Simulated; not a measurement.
**The substitutional impurity vanadium_Ca in CaC2 (C2/m) at charge −1**

Aim: the structure, spin and electronic states of vanadium_Ca in CaC2 (C2/m) with charge −1. The model is a cell of 144 host atoms with 1 Ca taken out and 1 V put in.

Program: an electronic-structure code. Level of theory: plane-wave PAW DFT, PBEsol; relaxation and single points of a defect supercell at fixed charge in a uniform background. Results are calculated unless marked as measured.

### Step 1. The structure

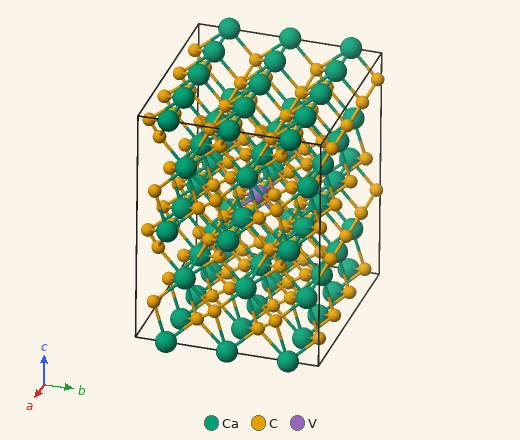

Start, viewed slightly off an axis; calcium teal, carbon orange, vanadium purple. Some periodic images of atoms are drawn too.

The cell holds 144 atoms: 47 Ca, 96 C and 1 V. Cell: a = 15.111 Å, b = 12.025 Å, c = 14.690 Å, α = 104.8°, β = 90.0°, γ = 118.1°. It derives from CaC2 (space group C2/m). Nearest the centre at fractional (0.550, 0.467, 0.623): V91 at 0.00 Å, C96 at 2.54 Å, C57 at 2.58 Å, C93 at 2.58 Å, C48 at 2.68 Å, C84 at 2.68 Å, C94 at 2.71 Å, C45 at 2.73 Å. The cell carries charge −1.

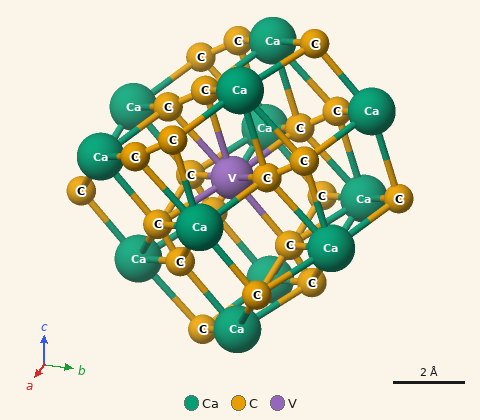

The atoms within 5 Å of the centre.

Known beforehand: the electronic dielectric constant, principal values (3.70, 4.21, 4.34), and the static one, principal values (8.41, 9.15, 10.14), from a response run on this crystal (DFPT, PBEsol) at that run's own cell.

The cell's shortest repeat is 12.0 Å.

The run is spin-polarised, with the moment locked to 2 μB.

### Step 2. Relaxation, PBEsol

Each atom starts 0.08 Å or so off its site in a random direction. Forces are taken at the zone centre alone. The cell holds 1 electron more than the neutral one, with a uniform background that keeps it neutral on the whole. The moment is locked at 2 μB to get this spin state; other moments, where tried, are runs of their own.

The input, qm1_M2.relax_smeared/input.yaml:

```yaml
crystal:
  lattice:
    - [0.0, -15.11062313, 0.0]
    - [-10.60621264, 5.66648367, -0.0045934]
    - [4.26982493, 0.0, -14.05625612]
  atoms:
    - { symbol: Ca, position: [0.05017811, 0.1338083, 0.12330897] }
    - { symbol: Ca, position: [0.19982189, 0.19952503, 0.37669103] }
[... 6 atom lines left out ...]
    - { symbol: C, position: [0.22993625, 0.27982999, 0.71730811] }
[... 28 atom lines left out ...]
    - { symbol: Ca, position: [0.44982189, 0.19952503, 0.37669103] }
    - { symbol: C, position: [0.47993625, 0.27982999, 0.21730811] }
[... 1 atom line left out ...]
    - { symbol: C, position: [0.38728124, 0.03274999, 0.47050864] }
[... 1 atom line left out ...]
    - { symbol: Ca, position: [0.30017811, 0.1338083, 0.62330897] }
    - { symbol: Ca, position: [0.44982189, 0.19952503, 0.87669103] }
    - { symbol: C, position: [0.47993625, 0.27982999, 0.71730811] }
[... 2 atom lines left out ...]
    - { symbol: C, position: [0.36271876, 0.30058335, 0.52949136] }
[... 1 atom line left out ...]
    - { symbol: Ca, position: [0.44982189, 0.53285837, 0.37669103] }
[... 2 atom lines left out ...]
    - { symbol: C, position: [0.38728124, 0.36608332, 0.47050864] }
[... 1 atom line left out ...]
    - { symbol: Ca, position: [0.30017811, 0.46714163, 0.62330897] }
    - { symbol: Ca, position: [0.44982189, 0.53285837, 0.87669103] }
    - { symbol: C, position: [0.47993625, 0.61316332, 0.71730811] }
    - { symbol: C, position: [0.27006375, 0.38683668, 0.78269189] }
    - { symbol: C, position: [0.38728124, 0.36608332, 0.97050864] }
    - { symbol: C, position: [0.36271876, 0.63391668, 0.52949136] }
[... 4 atom lines left out ...]
    - { symbol: C, position: [0.38728124, 0.69941665, 0.47050864] }
[... 6 atom lines left out ...]
    - { symbol: C, position: [0.36271876, 0.96725001, 0.52949136] }
[... 1 atom line left out ...]
    - { symbol: Ca, position: [0.69982189, 0.19952503, 0.37669103] }
[... 4 atom lines left out ...]
    - { symbol: Ca, position: [0.55017811, 0.1338083, 0.62330897] }
[... 1 atom line left out ...]
    - { symbol: C, position: [0.72993625, 0.27982999, 0.71730811] }
[... 2 atom lines left out ...]
    - { symbol: C, position: [0.61271876, 0.30058335, 0.52949136] }
[... 1 atom line left out ...]
    - { symbol: Ca, position: [0.69982189, 0.53285837, 0.37669103] }
[... 1 atom line left out ...]
    - { symbol: C, position: [0.52006375, 0.38683668, 0.28269189] }
    - { symbol: C, position: [0.63728124, 0.36608332, 0.47050864] }
    - { symbol: C, position: [0.61271876, 0.63391668, 0.02949136] }
    - { symbol: V, position: [0.55017811, 0.46714163, 0.62330897], spin: 2.0 }
    - { symbol: Ca, position: [0.69982189, 0.53285837, 0.87669103] }
    - { symbol: C, position: [0.72993625, 0.61316332, 0.71730811] }
    - { symbol: C, position: [0.52006375, 0.38683668, 0.78269189] }
    - { symbol: C, position: [0.63728124, 0.36608332, 0.97050864] }
    - { symbol: C, position: [0.61271876, 0.63391668, 0.52949136] }
[... 4 atom lines left out ...]
    - { symbol: C, position: [0.63728124, 0.69941665, 0.47050864] }
[... 1 atom line left out ...]
    - { symbol: Ca, position: [0.55017811, 0.80047497, 0.62330897] }
    - { symbol: Ca, position: [0.69982189, 0.8661917, 0.87669103] }
    - { symbol: C, position: [0.72993625, 0.94649665, 0.71730811] }
    - { symbol: C, position: [0.52006375, 0.72017001, 0.78269189] }
    - { symbol: C, position: [0.63728124, 0.69941665, 0.97050864] }
[... 19 atom lines left out ...]
    - { symbol: Ca, position: [0.80017811, 0.46714163, 0.62330897] }
[... 2 atom lines left out ...]
    - { symbol: C, position: [0.77006375, 0.38683668, 0.78269189] }
[... 1 atom line left out ...]
    - { symbol: C, position: [0.86271876, 0.63391668, 0.52949136] }
[... 4 atom lines left out ...]
    - { symbol: C, position: [0.88728124, 0.69941665, 0.47050864] }
[... 1 atom line left out ...]
    - { symbol: Ca, position: [0.80017811, 0.80047497, 0.62330897] }
[... 2 atom lines left out ...]
    - { symbol: C, position: [0.77006375, 0.72017001, 0.78269189] }
[... 1 atom line left out ...]
    - { symbol: C, position: [0.86271876, 0.96725001, 0.52949136] }
  host:
    repeats: [4, 3, 2]
    atoms:
      - { symbol: Ca, position: [0.20071245, 0.4014249, 0.24661794] }
      - { symbol: Ca, position: [0.79928755, 0.5985751, 0.75338206] }
      - { symbol: C, position: [0.91974498, 0.83948996, 0.43461623] }
      - { symbol: C, position: [0.08025502, 0.16051004, 0.56538377] }
      - { symbol: C, position: [0.54912498, 0.09824996, 0.94101729] }
      - { symbol: C, position: [0.45087502, 0.90175004, 0.05898271] }
total_charge: -1
basis:
  ecutwfc: 420
  xc_grid: 2
hamiltonian:
  xc: pbesol
kpoints:
  mp_grid: { grid: [1, 1, 1] }
magnetization:
  spin_polarized: true
  initial_magnetization: 2
  spin_locking: { lock_magnetization: hard }
scf:
  occupations: { method: fermi_dirac, width: 0.01 }
  max_iter: 80
output:
  forces: true
  charged_corrections:
    epsilon: [[4.32, 0.0, -0.05], [0.0, 3.7, 0.0], [-0.05, 0.0, 4.23]]
    static_epsilon: [[8.89, 0.0, 0.78], [0.0, 9.15, 0.0], [0.78, 0.0, 9.66]]
    defect_position: [0.550178, 0.467142, 0.623309]
relax:
  f_tol: 0.01
  max_steps: 80
  random_displacement: { amplitude: 0.08, seed: 8 }
checkpoint:
  write: "../qm1_M2.relax_smeared.run"
  compress: false
  write_wavefunctions: true
  write_every: 100000
```

On the command line:

```
dft run input.yaml --threads 4 --pin off --max-ram 15073MiB --backend cpu --events-out ev --progress --plain --runs-dir out
```

Numbers of over 12 decimals in the logs are rounded to 6 here.

What it wrote:

```text
[... repeated set-up lines and file paths are left out, and long positions are rounded to six places ...]
Engine: dft, aarch64-unknown-linux-gnu
Pseudopotentials: kind: paw
Pseudopotential: Ca, paw, valence charge 10, recommended cutoff 420 eV (normal), Ca.paw
Pseudopotential: C, paw, valence charge 4, recommended cutoff 420 eV (normal), C.paw
Pseudopotential: V, paw, valence charge 13, recommended cutoff 420 eV (normal), V.paw
Functional definition: PBEsol
  exchange = pbesol_x
  correlation = pbesol_c
Crystal: 144 atoms, lattice volume = 2253.043 Å³
Basis set: ecut = 420 eV, 44029 PW (Γ), exchange–correlation on 216×162×200 points (8 copies of the dense FFT grid, shifted against one another)
Bands: 579, of which v1, the nominal top of the filled ones, is band 434 counted from 1 (433 counted from 0)
Symmetry: 1 space group operations
k-points: 1
Non-local potential: Ca, projectors of the file, l = 0: 3, l = 1: 2, l = 2: 2
Non-local potential: C, projectors of the file, l = 0: 2, l = 1: 2, l = 2: 1
Non-local potential: V, projectors of the file, l = 0: 3, l = 1: 2, l = 2: 3, l = 3: 1
PAW form: soft (Blöchl's): semilocal exchange-correlation on the pseudo side does not see the compensation charge
PAW frozen core: Ca, regenerated for the run's functional, and the local potential with it (the file was generated under x = pbe(κ = 0.804, μ = 0.219515), c = pbe(β = 0.066725))
PAW frozen core: C, regenerated for the run's functional, and the local potential with it (the file was generated under x = pbe(κ = 0.804, μ = 0.219515), c = pbe(β = 0.066725))
PAW frozen core: V, regenerated for the run's functional, and the local potential with it (the file was generated under x = pbe(κ = 0.804, μ = 0.219515), c = pbe(β = 0.066725))
PAW one-centre angular grid: Ca, 110 points (default); XC on 64 Gauss nodes
PAW one-centre angular grid: C, 110 points (default); XC on 64 Gauss nodes
PAW one-centre angular grid: V, 590 points (default); XC on 64 Gauss nodes
Initial density: superposition of atomic densities (chi_scale 0.1, normalization cell, long waves kept (reshape's long-wave potential 0.17 eV rms))
Starting moments: Σ|m| = 2 μB on 1 of 144 sites
Initial wavefunctions: pseudopotential atomic-orbital guess
Functional: x = pbesol(κ = 0.804, μ = 0.123457), c = pbesol(β = 0.046)
SCF iter   1: F=—  HF=-110889.781997 eV  |F-HF|=—  |Δ(HF+E_count)|=         —  Δρ=4.97e-2 (↑4.97e-2 ↓4.02e-2)  dr2=2.18e2  dr2_m=3.30e0  M=2.000 μB ∫|m|=2.103 μB  β_m=0.30  ethr=3.10e-3  ⟨swp⟩=5.0  Hψ=4276  notcnv=0  defer=219
preconditioner: auto → Resta (q_TF=auto, 2.327 Å⁻¹)  ε∞=4.5  [insulator: Δε(μ)=0.065 eV  Ē_g=9.173 eV  σ=0.010 eV  W_gap=0.93  n_scr=482 (ndim 8)  ℏωp=17.2 eV  f_vac=0.000  D(μ)=7.35/eV (n_scr^D=16)  ε∞_Penn≈4.5]
spin=Collinear: Resta preconditioning applied to the charge; magnetization (m = ρ↑ − ρ↓) channel mixes plain (no charge-response kernel on spin).
SCF iter   2: F=—  HF=-110869.364704 eV  |F-HF|=—  |Δ(HF+E_count)|=    2.04e1  Δρ=5.27e-2 (↑4.59e-2 ↓5.27e-2)  dr2=3.21e2  dr2_m=5.05e-1  M=2.000 μB ∫|m|=2.522 μB  β_m=0.28  ethr=3.10e-3  ⟨swp⟩=3.5  Hψ=2345  notcnv=0  defer=270
SCF iter   3: F=—  HF=-110864.083711 eV  |F-HF|=—  |Δ(HF+E_count)|=    5.28e0  Δρ=3.63e-2 (↑3.63e-2 ↓2.55e-2)  dr2=1.32e2  dr2_m=1.49e0  M=2.000 μB ∫|m|=2.058 μB  β_m=0.26  ethr=3.10e-3  ⟨swp⟩=3.0  Hψ=2230  notcnv=0  defer=268
SCF iter   4: F=—  HF=-110851.370811 eV  |F-HF|=—  |Δ(HF+E_count)|=    1.27e1  Δρ=2.73e-2 (↑2.73e-2 ↓1.86e-2)  dr2=9.13e1  dr2_m=5.67e-1  M=2.000 μB ∫|m|=2.058 μB  β_m=0.54  ethr=3.10e-3  ⟨swp⟩=2.0  Hψ=1838  notcnv=0  defer=268
SCF iter   5: F=—  HF=-110842.016760 eV  |F-HF|=—  |Δ(HF+E_count)|=    9.35e0  Δρ=1.35e-2 (↑1.35e-2 ↓6.34e-3)  dr2=9.60e0  dr2_m=1.45e0  M=2.000 μB ∫|m|=2.236 μB  β_m=0.54  ethr=3.10e-3  ⟨swp⟩=3.0  Hψ=2254  notcnv=0  defer=265
SCF iter   6: F=—  HF=-110842.650128 eV  |F-HF|=—  |Δ(HF+E_count)|=   6.33e-1  Δρ=1.58e-2 (↑1.58e-2 ↓4.25e-3)  dr2=1.67e1  dr2_m=1.17e0  M=2.000 μB ∫|m|=2.320 μB  β_m=0.77  ethr=1.11e-3  ⟨swp⟩=2.0  Hψ=2168  notcnv=0  defer=269
SCF iter   7: F=—  HF=-110842.441928 eV  |F-HF|=—  |Δ(HF+E_count)|=   2.08e-1  Δρ=7.34e-3 (↑3.43e-3 ↓7.34e-3)  dr2=1.53e0  dr2_m=3.15e-1  M=2.000 μB ∫|m|=3.304 μB  β_m=0.64  ethr=1.11e-3  ⟨swp⟩=3.5  Hψ=2671  notcnv=0  defer=273
SCF iter   8: F=—  HF=-110842.350507 eV  |F-HF|=—  |Δ(HF+E_count)|=   9.14e-2  Δρ=4.80e-3 (↑2.05e-3 ↓4.80e-3)  dr2=3.41e-1  dr2_m=1.83e-1  M=2.000 μB ∫|m|=3.740 μB  β_m=0.82  ethr=1.76e-4  ⟨swp⟩=2.0  Hψ=2216  notcnv=0  defer=274
SCF iter   9: F=—  HF=-110842.539931 eV  |F-HF|=—  |Δ(HF+E_count)|=   1.89e-1  Δρ=1.93e-3 (↑1.93e-3 ↓1.57e-3)  dr2=4.02e-1  dr2_m=7.66e-3  M=2.000 μB ∫|m|=4.028 μB  β_m=0.74  ethr=3.93e-5  ⟨swp⟩=5.0  Hψ=1801  notcnv=0  defer=274
SCF iter  10: F=—  HF=-110842.492114 eV  |F-HF|=—  |Δ(HF+E_count)|=   4.78e-2  Δρ=1.20e-3 (↑4.74e-4 ↓1.20e-3)  dr2=6.84e-2  dr2_m=5.97e-3  M=2.000 μB ∫|m|=4.100 μB  β_m=0.63  ethr=3.93e-5  ⟨swp⟩=2.0  Hψ=2168  notcnv=0  defer=274
SCF iter  11: F=—  HF=-110842.491970 eV  |F-HF|=—  |Δ(HF+E_count)|=   1.44e-4  Δρ=4.96e-4 (↑1.48e-4 ↓4.96e-4)  dr2=1.71e-2  dr2_m=8.46e-4  M=2.000 μB ∫|m|=4.161 μB  β_m=0.72  ethr=7.88e-6  ⟨swp⟩=3.5  Hψ=1782  notcnv=0  defer=274
[...]
relax step   6: F+E_penalty+E_count = -110854.51938983 eV  Δ(F+E_penalty+E_count) = -3.113e-2 eV  max|allowed force component| = 1.133e-1 eV/Å  Δτ_max = 0.0321 Å  (6 SCF iters, dr2 threshold 6.75e-5 eV, accepted)
relax step   7: F+E_penalty+E_count = -110854.52594432 eV  Δ(F+E_penalty+E_count) = -6.554e-3 eV  max|allowed force component| = 5.706e-2 eV/Å  Δτ_max = 0.0109 Å  (8 SCF iters, dr2 threshold 8.03e-7 eV, accepted)
relax step   8: F+E_penalty+E_count = -110854.52562779 eV  Δ(F+E_penalty+E_count) = +3.165e-4 eV  max|allowed force component| = 1.171e-1 eV/Å  Δτ_max = 0.0472 Å  (9 SCF iters, dr2 threshold 2.04e-7 eV, rejected (line search))
relax step   9: F+E_penalty+E_count = -110854.52954709 eV  Δ(F+E_penalty+E_count) = -3.603e-3 eV  max|allowed force component| = 2.046e-2 eV/Å  Δτ_max = 0.0229 Å  (9 SCF iters, accepted)
[...]
relax step  10: F+E_penalty+E_count = -110854.52980438 eV  Δ(F+E_penalty+E_count) = -2.573e-4 eV  max|allowed force component| = 8.107e-3 eV/Å  Δτ_max = 0.0049 Å  (7 SCF iters, accepted)
NSCF: frozen V_eff on 1 k-points
the band table was solved once a step of the walk had ended and its energy, with any forces and stress, was formed, with the checks that follow a solve (4646 applications of the Hamiltonian). They found nothing against the state; [...]
SCF converged after 7 iterations
Stability checked in part: among states of this total moment the steps that led to this state did not find it unstable. No probe was made; neither looks for a lower state of another moment (fixed_total_moment; see scf.lower_state_search)
Magnetization: 2.0000 μB (435.0000 up, 433.0000 down)
Absolute magnetization: 3.5728 μB (∫|ρ↑−ρ↓|, with the PAW one-centre terms)
Spin contamination: 0.5000 ħ² per cell (⟨S²⟩ above its minimum at these occupations)
Per-site moments (μB) at R_I (Å): [(-0.0020919, 1.046620), (-0.0016033, 1.043164), (0.000225376, 0.518426), [... 141 left out ...]
Free energy (F): -110854.529804 eV
Harris-Foulkes:  -110854.529804 eV  (|F-HF|=3.50e-8)
Internal energy: -110854.529804 eV  (E = F + TS)
E sigma→0 (E₀):  -110854.529804 eV
Fermi energy:    6.561665 (↑ 6.431830, ↓ 6.706098) eV
--- Per-component energies (eV) ---
  E_band       = -7255.413183
  E_kinetic    = 21688.087157
  E_local      = -46906.208425  (includes V_loc(G=0)·N_el)
  E_nonlocal   = 5690.645372
  E_hartree    = 14936.872804
  E_xc         = -11013.910880
  E_vxc        = -13755.611565  (∫ρ·V_xc dr)
  E_paw        = -49532.337857  (= ΣΔE_a)
  E_vpaw       = -3846.077679  (= ΣTr[D̂ρ^β])
  E_aug_tail   = 0.000651  (compensation charges beyond the density's cutoff)
  E_ewald      = -45725.437288
  E_core_change = 7.758661  (= ΣΔE_core)
  E_smearing   = -0.000000  (= −TS)
  E_closure    = -0.000000  (closes the sum)
  E_deformation_potential = -14.416392  (in the stress; not in F)
  Σ components = -110854.529804   (vs F -110854.529804, Δ=0.00e0)
--- Forces (eV/Å), atoms counted from 1 ---
  atom   1  Ca    -0.00013153    -0.00059059    -0.00064560
  atom   2  Ca    -0.00025530     0.00330641     0.00253760
  [... 42 atoms left out ...]
  atom  45  C     -0.00383980    -0.00370459    -0.00530974
  [... 2 atoms left out ...]
  atom  48  C     -0.00275151     0.00106501     0.00557098
  [... 4 atoms left out ...]
  atom  53  C      0.00618458     0.00157461    -0.00286663
  [... 3 atoms left out ...]
  atom  57  C     -0.00224561    -0.00294619    -0.00172689
  [... 26 atoms left out ...]
  atom  84  C     -0.00074408    -0.00247191     0.00365738
  [... 4 atoms left out ...]
  atom  89  C      0.00264293    -0.00199632    -0.00100715
  [... 1 atom left out ...]
  atom  91  V      0.00158529     0.00278026    -0.00059387
  [... 1 atom left out ...]
  atom  93  C      0.00170888     0.00190513    -0.00343335
  atom  94  C      0.00350764     0.00258085     0.00476766
  [... 1 atom left out ...]
  atom  96  C      0.00008440     0.00022847     0.00217306
  [... 48 atoms left out ...]
  max |Σ_I F_I| component: 5.33e-5 eV/Å
--- Charged-cell corrections in eV (Makov–Payne, q = -1.000 e, ε = [[8.890, 0.000, 0.780], [0.000, 9.150, 0.000], [0.780, 0.000, 9.660]]) ---
  F (periodic)     = -110854.529804  (uncorrected; the corrections below are reported, never added to it)
  E_corr1          = +0.169697  (monopole, q²α_M/2ε̄L, of the cell on which ε is isotropic)
  F Makov-Payne    = -110854.360108  (F + E_corr1; no measured alignment; for a localised charge, not one spread in a band: unchecked)
  no potential alignment in this run, which stands beside a crystal: run the host's input off dft write-host-input, and read the two finished runs by dft place-levels (neither reads a slab, a wire or a sheet, whose cell leaves a vacuum)
--- Band table (eV) ---
  k-point 0 ↑: bands = ["-58.1344", "-33.9965", "-33.7604", "-33.7475", [... 571 left out ...] "11.3456", "11.3682", "11.3904", "11.3964"]
  k-point 0 ↓: bands = ["-56.3498", "-33.9927", "-33.7596", "-33.7493", [... 571 left out ...] "11.3470", "11.3713", "11.3896", "11.3965"]
--- Relaxed structure (10 steps of the walk, 9 accepted, 0 SCFs on fresh bases) ---
  F+E_penalty+E_count = -110854.52980438 eV   max|allowed force component| = 8.107e-3 eV/Å
  atoms:
    - { symbol: Ca, position: [0.049432, 0.131746, 0.121586] }
    - { symbol: Ca, position: [0.203754, 0.206864, 0.380188] }
    [... 42 atoms left out ...]
    - { symbol: C, position: [0.486717, 0.288849, 0.712215] }
    [... 2 atoms left out ...]
    - { symbol: C, position: [0.382044, 0.320584, 0.542244] }
    [... 4 atoms left out ...]
    - { symbol: C, position: [0.396050, 0.377457, 0.477947] }
    [... 3 atoms left out ...]
    - { symbol: C, position: [0.513503, 0.605368, 0.706950] }
    [... 26 atoms left out ...]
    - { symbol: C, position: [0.611319, 0.316932, 0.540831] }
    [... 4 atoms left out ...]
    - { symbol: C, position: [0.633952, 0.379198, 0.479232] }
    [... 1 atom left out ...]
    - { symbol: V, position: [0.555694, 0.480713, 0.617600] }
    [... 1 atom left out ...]
    - { symbol: C, position: [0.691372, 0.605187, 0.706777] }
    - { symbol: C, position: [0.521058, 0.397691, 0.775901] }
    [... 1 atom left out ...]
    - { symbol: C, position: [0.601703, 0.605076, 0.533217] }
    [... 48 atoms left out ...]
```

The job ended after 14 min (4 threads of Arm Neoverse V1, shared host; peak memory 6.8 GiB; 55 min of CPU time).

Relaxation path:

```csv
step,energy less that of the first step (eV),largest force component (eV/Å)
1,0.0000,7.8147
2,-10.1631,1.7248
3,-11.4213,1.0204
4,-11.8965,1.0259
5,-11.9968,0.5163
6,-12.0280,0.1133
7,-12.0345,0.0571
8,-12.0342,0.1171
9,-12.0381,0.0205
10,-12.0384,0.0081
```

Relaxation step 8 was tried and not accepted.

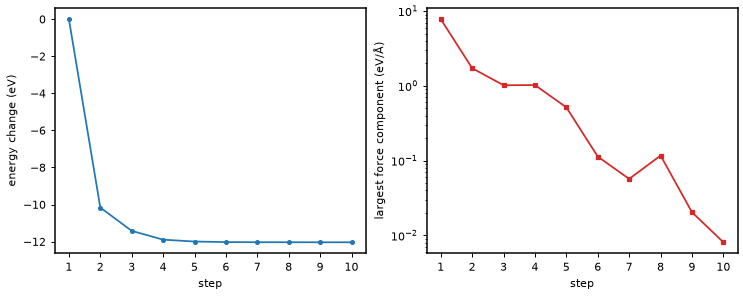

Energy and largest force along the relaxation.

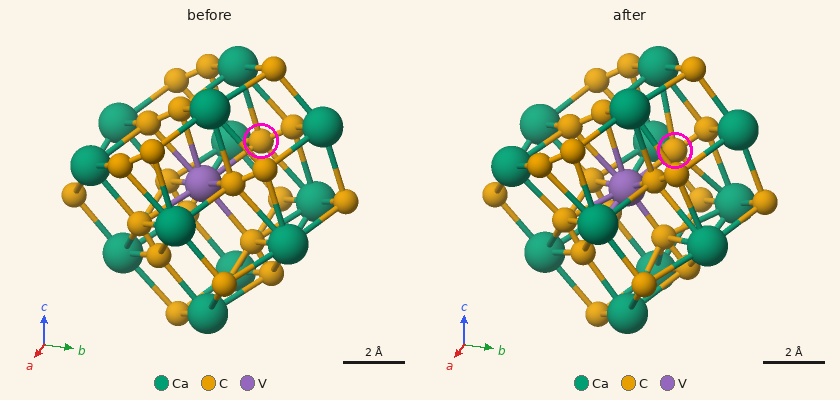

Before and after: the atoms that start within 5 Å of the centre. C57, which moves most, is ringed if it is among them.

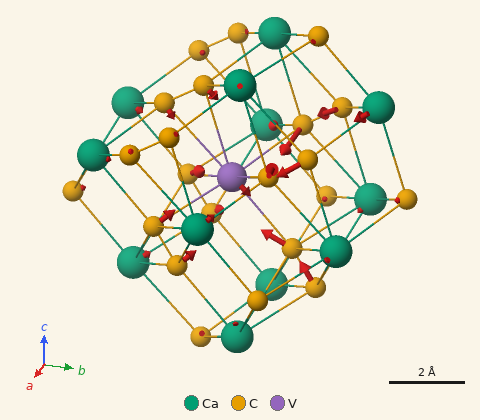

Displacements in the relaxation from the typed sites near the centre, exaggerated, the mean shift taken out; the longest in the cell stands for 0.57 Å.

The atoms that moved most (Å, from the sites as typed, ahead of the random displacement, the mean shift of all atoms taken out):

```csv
atom,dx,dy,dz,length
C57,0.047,-0.551,0.140,0.571
C93,0.049,0.537,0.143,0.558
C106,0.208,0.127,0.235,0.339
C96,0.331,0.003,-0.058,0.336
C142,0.208,-0.119,0.226,0.329
C48,-0.149,-0.179,-0.185,0.297
C101,0.209,0.005,-0.184,0.279
C84,-0.116,0.114,-0.165,0.231
```

The largest force component ends at 0.0081 eV/Å, within the tolerance of 0.01 eV/Å. The energy fell by 12.04 eV, counted from the randomly displaced start.

Neighbours of V91 at the end:

```csv
atom,distance (Å)
C96,2.056
C93,2.065
C57,2.066
C48,2.442
C84,2.506
C89,2.667
C94,2.716
C53,2.728
C45,2.778
```

[end of part 1 of 2]

[Logs are printed without paths, hosts, clocks, repeated set-up lines and the standing remarks that a program may print on its own settings, such as how far it seeks lower states.]

[Hosts, paths, dates, database ids (printed as entryN), source tags and the programs' standing remarks are cut or masked in the printed files.]

[A defect's name tells the site on which it was built; relaxed atoms can leave that site.]

[For some hosts the program warned that the k-mesh of the response run may be too coarse for force constants and the static dielectric constant; such warnings are not shown here.]
